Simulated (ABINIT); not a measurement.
# CsPbF3 (Pm-3m): G0W0 with ABINIT, start to end

Aim: the G0W0 gap of CsPbF3 (Pm-3m) on PBEsol with spin-orbit coupling, step by step.

Method: PBEsol and many-body steps on it, plane waves, in ABINIT 10.8.3.

### Step 1. Starting point

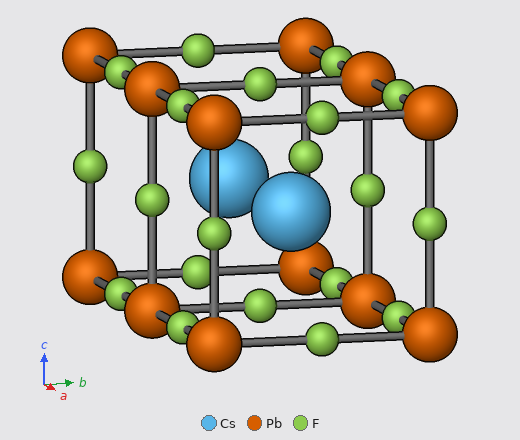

Start, viewed slightly off an axis; caesium blue, lead orange, fluorine green. 2×1×1 cells are drawn. Some periodic images of atoms are drawn too.

The cell and positions come from the Crystallography Open Database and are kept as given unless a step says otherwise.

### Step 2. Ground state

This step: ABINIT 10.8.3; DFT, PBEsol with spin-orbit coupling, plane waves, norm-conserving pseudopotentials.

The ground-state density comes first.

Input file run.abi:

```
acell 3*1.0 Angstrom
rprim 
  4.774800000000 0.000000000000 0.000000000000
  0.000000000000 4.774800000000 0.000000000000
  0.000000000000 0.000000000000 4.774800000000
ntypat 3
znucl 55 82 9
natom 5
typat 1 2 3 3 3
xred 
  0.500000000000 0.500000000000 0.500000000000
  0.000000000000 0.000000000000 0.000000000000
  0.500000000000 0.000000000000 0.000000000000
  0.000000000000 0.500000000000 0.000000000000
  0.000000000000 0.000000000000 0.500000000000
pp_dirpath "pseudos"
pseudos "Cs.upf, Pb.upf, F.upf"
ecut 36
nspinor 2
ngkpt 4 4 4
nshiftk 1
shiftk 0 0 0
kptopt 1
chksymbreak 0
nband 64
occopt 1
tolvrs 1e-10
nstep 60
prtwf 0
optforces 0
optstress 0
indata_prefix "in"
outdata_prefix "out"
tmpdata_prefix "tmp"
```

Run with:

```sh
$ OMP_NUM_THREADS=1 mpirun -n 8 abinit run.abi > log
```

Numbers of over 12 decimals in the logs are rounded to 6 here.

The log of the run:

```text
.Version 10.8.3 of ABINIT. v10.8.2 released Aug 2026.

 Symmetries : space group Pm -3 m (#221); Bravais cP (primitive cubic)
================================================================================
 Values of the parameters that define the memory need of the present run
     intxc =       0    ionmov =       0      iscf =       7    lmnmax =      24
     lnmax =      24     mgfft =      50  mpssoang =       7    mqgrid =    3001
     natom =       5  nloc_mem =       1    nspden =       1   nspinor =       2
    nsppol =       1      nsym =      48    n1xccc =    2501    ntypat =       3
    occopt =       1   xclevel =       2
-    mband =          64        mffmem =           1         mkmem =           2
       mpw =        7624          nfft =      125000          nkpt =          10
================================================================================
  Rough estimation (10% accuracy) of disk space for files :
================================================================================

--------------------------------------------------------------------------------
------------- Echo of variables that govern the present computation ------------
--------------------------------------------------------------------------------
 -outvars: echo values of preprocessed input variables --------
            acell      1.8897261259E+00  1.8897261259E+00  1.8897261259E+00 Bohr

      chksymbreak           0
             ecut      3.60000000E+01 Hartree
-          fftalg         312

              ixc     -116133
              kpt      0.00000000E+00  0.00000000E+00  0.00000000E+00
                       2.50000000E-01  0.00000000E+00  0.00000000E+00
                       5.00000000E-01  0.00000000E+00  0.00000000E+00
                       2.50000000E-01  2.50000000E-01  0.00000000E+00
                       5.00000000E-01  2.50000000E-01  0.00000000E+00
                       5.00000000E-01  5.00000000E-01  0.00000000E+00
                       2.50000000E-01  2.50000000E-01  2.50000000E-01
                       5.00000000E-01  2.50000000E-01  2.50000000E-01
                       5.00000000E-01  5.00000000E-01  2.50000000E-01
                       5.00000000E-01  5.00000000E-01  5.00000000E-01
         kptrlatt        4    0    0      0    4    0      0    0    4
          kptrlen      3.60922572E+01
P           mkmem           2
            natom           5
            nband          64
            ngfft          50      50      50
             nkpt          10
          nspinor           2
            nstep          60
             nsym          48
           ntypat           3
              occ      1.000000  1.000000  1.000000  1.000000  1.000000  1.000000
                       1.000000  1.000000  1.000000  1.000000  1.000000  1.000000
                       1.000000  1.000000  1.000000  1.000000  1.000000  1.000000
                       1.000000  1.000000  1.000000  1.000000  1.000000  1.000000
                       1.000000  1.000000  1.000000  1.000000  1.000000  1.000000
                       1.000000  1.000000  1.000000  1.000000  1.000000  1.000000
                       1.000000  1.000000  1.000000  1.000000  1.000000  1.000000
                       1.000000  1.000000  1.000000  1.000000  1.000000  1.000000
                       1.000000  1.000000  1.000000  1.000000  0.000000  0.000000
                       0.000000  0.000000  0.000000  0.000000  0.000000  0.000000
                       0.000000  0.000000  0.000000  0.000000
        optforces           0
        optstress           0
            prtwf           0
            rprim      4.7748000000E+00  0.0000000000E+00  0.0000000000E+00
                       0.0000000000E+00  4.7748000000E+00  0.0000000000E+00
[...]
spgroup         221

           tolvrs      1.00000000E-10

             xred      5.0000000000E-01  5.0000000000E-01  5.0000000000E-01
[...]
znucl       55.00000   82.00000    9.00000

================================================================================

 chkinp: Checking input parameters for consistency.

================================================================================
== DATASET  1 ==================================================================
-   mpi_nproc: 8, omp_nthreads: 1 (-1 if OMP is not activated)
-    --> not optimal distribution: autoparal keyword recommended in input file <--

--- !DatasetInfo
iteration_state: {dtset: 1, }
dimensions: {natom: 5, nkpt: 10, mband: 64, nsppol: 1, nspinor: 2, nspden: 1, mpw: 7624, }
cutoff_energies: {ecut:  36.0, pawecutdg:  -1.0, }
electrons: {nelect:   5.20000000E+01, charge:   0.00000000E+00, occopt:   1.00000000E+00, tsmear:   1.00000000E-02, }

 Real(R)+Recip(G) space primitive vectors, cartesian coordinates (Bohr,Bohr^-1):
 R(1)=  9.0230643  0.0000000  0.0000000  G(1)=  0.1108271  0.0000000  0.0000000
 R(2)=  0.0000000  9.0230643  0.0000000  G(2)=  0.0000000  0.1108271  0.0000000
 R(3)=  0.0000000  0.0000000  9.0230643  G(3)=  0.0000000  0.0000000  0.1108271
 Unit cell volume ucvol=  7.3461900E+02 bohr^3
 Angles (23,13,12)=  9.00000000E+01  9.00000000E+01  9.00000000E+01 degrees

 getcut: wavevector=  0.0000  0.0000  0.0000  ngfft=  50  50  50
         ecut(hartree)=     36.000   => boxcut(ratio)=   2.05163

[...]
spin-orbit 2    0.180442   -0.057075    0.015757   -0.000838
 pspatm: atomic psp has been read  and splines computed

- F Generated using ONCVPSP code by D. R. Hamann
-  9.00000   7.00000  180509                  znucl, zion, pspdat
12 -116133 2 -1 832                           pspcod,pspxc,lmax,lloc,mmax
     nproj     2     2     2     0
     spin-orbit psp
        nprojso     3     2     0
  pspatm : epsatm=    4.90055724
         --- l  ekb(1:nproj) -->
[...]
spin-orbit 1    0.008172    0.003044   -0.000076
  spin-orbit 2   -0.008307    0.000210
 pspatm: atomic psp has been read  and splines computed

   3.33211269E+03                                ecore*ucvol(ha*bohr**3)
--------------------------------------------------------------------------------

_setup2: Arith. and geom. avg. npw (full set) are    7573.266    7573.237

================================================================================

--- !BeginCycle
iteration_state: {dtset: 1, }
solver: {iscf: 7, nstep: 60, nline: 4, wfoptalg: 0, }
tolerances: {tolvrs: 1.00E-10, }

     iter   Etot(hartree)      deltaE(h)  residm     vres2
 ETOT  1  -306.57534996712    -3.066E+02 1.991E-01 5.035E+02
 ETOT  2  -306.94204308643    -3.667E-01 1.418E-02 4.261E+02
 ETOT  3  -307.13360519911    -1.916E-01 5.768E-03 5.404E+01
 ETOT  4  -307.14469337330    -1.109E-02 1.161E-03 4.231E+00
 ETOT  5  -307.14526806285    -5.747E-04 1.394E-03 2.223E-01
 ETOT  6  -307.14529595697    -2.789E-05 4.686E-04 5.739E-02
 ETOT  7  -307.14529747331    -1.516E-06 3.886E-04 6.468E-03
 ETOT  8  -307.14529826278    -7.895E-07 3.503E-04 1.176E-04
 ETOT  9  -307.14529827295    -1.017E-08 2.374E-04 3.549E-06
 ETOT 10  -307.14529827361    -6.572E-10 2.000E-04 4.818E-08
 ETOT 11  -307.14529827362    -1.251E-11 2.089E-04 7.523E-09
 ETOT 12  -307.14529827360     2.268E-11 1.251E-04 6.873E-10
 ETOT 13  -307.14529827362    -1.990E-11 1.509E-04 3.367E-11

 At SCF step   13       vres2   =  3.37E-11 < tolvrs=  1.00E-10 =>converged.

--- !ResultsGS
iteration_state: {dtset: 1, }
comment   : Summary of ground state results
lattice_vectors:
- [  9.0230643,   0.0000000,   0.0000000, ]
- [  0.0000000,   9.0230643,   0.0000000, ]
- [  0.0000000,   0.0000000,   9.0230643, ]
lattice_lengths: [   9.02306,    9.02306,    9.02306, ]
lattice_angles: [ 90.000,  90.000,  90.000, ] # degrees, (23, 13, 12)
lattice_volume:   7.3461900E+02
convergence: {deltae: -1.990E-11, res2:  3.367E-11, residm:  1.509E-04, diffor:  0.000E+00, }
etotal    :  -3.07145298E+02
entropy   :   0.00000000E+00
fermie    :   1.56928104E-01
cartesian_stress_tensor: null
pressure_GPa: null
xred      :
- [  5.0000E-01,   5.0000E-01,   5.0000E-01, Cs]
- [  0.0000E+00,   0.0000E+00,   0.0000E+00, Pb]
- [  5.0000E-01,   0.0000E+00,   0.0000E+00,  F]
- [  0.0000E+00,   5.0000E-01,   0.0000E+00,  F]
- [  0.0000E+00,   0.0000E+00,   5.0000E-01,  F]
cartesian_forces: null
force_length_stats: {min: null, max: null, mean: null, }

 Integrated electronic density in atomic spheres:
 ------------------------------------------------
 Atom  Sphere_radius  Integrated_density
[...]
================================================================================

 ----iterations are completed or convergence reached----

 Mean square residual over all n,k,spin=   79.179E-08; max=  15.092E-05
 reduced coordinates (array xred) for    5 atoms
       0.500000000000      0.500000000000      0.500000000000
       0.000000000000      0.000000000000      0.000000000000
       0.500000000000      0.000000000000      0.000000000000
       0.000000000000      0.500000000000      0.000000000000
       0.000000000000      0.000000000000      0.500000000000
 rms dE/dt=  0.0000E+00; max dE/dt=  0.0000E+00; dE/dt below (all hartree)
    1       0.000000000000      0.000000000000      0.000000000000
    2       0.000000000000      0.000000000000      0.000000000000
    3       0.000000000000      0.000000000000      0.000000000000
    4       0.000000000000      0.000000000000      0.000000000000
    5       0.000000000000      0.000000000000      0.000000000000

 cartesian coordinates (angstrom) at end:
    1      2.387400     2.387400     2.387400
    2      0.000000     0.000000     0.000000
    3      2.387400     0.000000     0.000000
    4      0.000000     2.387400     0.000000
    5      0.000000     0.000000     2.387400
 length scales=  1.889726125908  1.889726125908  1.889726125908 bohr
              =  1.000000000000  1.000000000000  1.000000000000 angstroms
 prteigrs : about to open file out_EIG
 Fermi (or HOMO) energy (hartree) =   0.15693   Average Vxc (hartree)=  -0.33718
 Eigenvalues (hartree) for nkpt=  10  k points:
 kpt#   1, nband= 64, wtk=  0.01563, kpt=  0.0000  0.0000  0.0000 (reduced coord)
  -4.93008   -4.93008   -3.40362   -3.40362   -2.58009   -2.58009   -2.58009   -2.58009
  -0.67797   -0.67797   -0.67073   -0.67073   -0.67073   -0.67073   -0.62042   -0.62042
  -0.48112   -0.48112   -0.48112   -0.48112   -0.39055   -0.39055   -0.38424   -0.38424
  -0.38424   -0.38424   -0.17993   -0.17993   -0.12281   -0.12281   -0.12281   -0.12281
  -0.06129   -0.06129   -0.05852   -0.05852   -0.04286   -0.04286   -0.04286   -0.04286
   0.01233    0.01233    0.01233    0.01233    0.01338    0.01338    0.01489    0.01489
   0.01953    0.01953    0.01953    0.01953    0.31698    0.31698    0.32131    0.32131
   0.32131    0.32131    0.34035    0.34035    0.40138    0.40140    0.40149    0.40342
 prteigrs : prtvol=0 or 1, do not print more k-points.

--- !EnergyTerms
iteration_state     : {dtset: 1, }
comment             : Components of total free energy in Hartree
kinetic             :  1.12495097408216E+02
hartree             :  1.07646774896633E+02
xc                  : -5.69485408386451E+01
Ewald energy        : -1.56145311222851E+02
psp_core            :  4.53583786876950E+00
local_psp           : -3.27698967301075E+02
non_local_psp       :  8.96981091533560E+00
total_energy        : -3.07145298273617E+02
total_energy_eV     : -8.35784934496044E+03
band_energy         : -3.74670769932963E+01

== END DATASET(S) ==============================================================
================================================================================

 -outvars: echo values of variables after computation  --------
           etotal     -3.0714529827E+02
            nband          64
             nkpt          10
          spgroup         221
 [... the other variables as echoed above ...]

 Calculation completed.
```

Elapsed: 3.3 min, on 8 MPI ranks of Arm Neoverse V1, shared host; peak memory 0.91 GiB; 27 min of CPU time.

Numbers from this step:

```
total energy               : -8357.8493 eV
gap                        : 1.454 eV
k of the valence top       : 0.5, 0.5, 0.5
k of the conduction bottom : 0.5, 0.5, 0.5
least direct gap           : 1.454 eV
```

The gap is direct, at (0.500, 0.500, 0.500).

(Part 1 of 3 ends here.)

[Paths, hosts, dates, memory and timing lines, banners, echoed tables and standing remarks are left out of the program output.]

[Logs are printed without paths, hosts, clocks, repeated set-up lines and the standing remarks that a program may print on its own settings, such as how far it seeks lower states.]

[Runs of the session that timed out or met a known fault of the program may be left out.]

[Hosts, paths, dates, database ids (printed as entryN), source tags and the programs' standing remarks are cut or masked in the printed files.]

[G0W0 gaps are taken among the corrected bands and points alone; a level outside them can change the order at an edge.]

[Where the unnamed code stands beside ABINIT at settings called matched, ABINIT's density can come from a denser mesh and the files from another edition; pairs whose starting gaps differed by over 0.03 eV were left out, so agreement reads better than it is.]
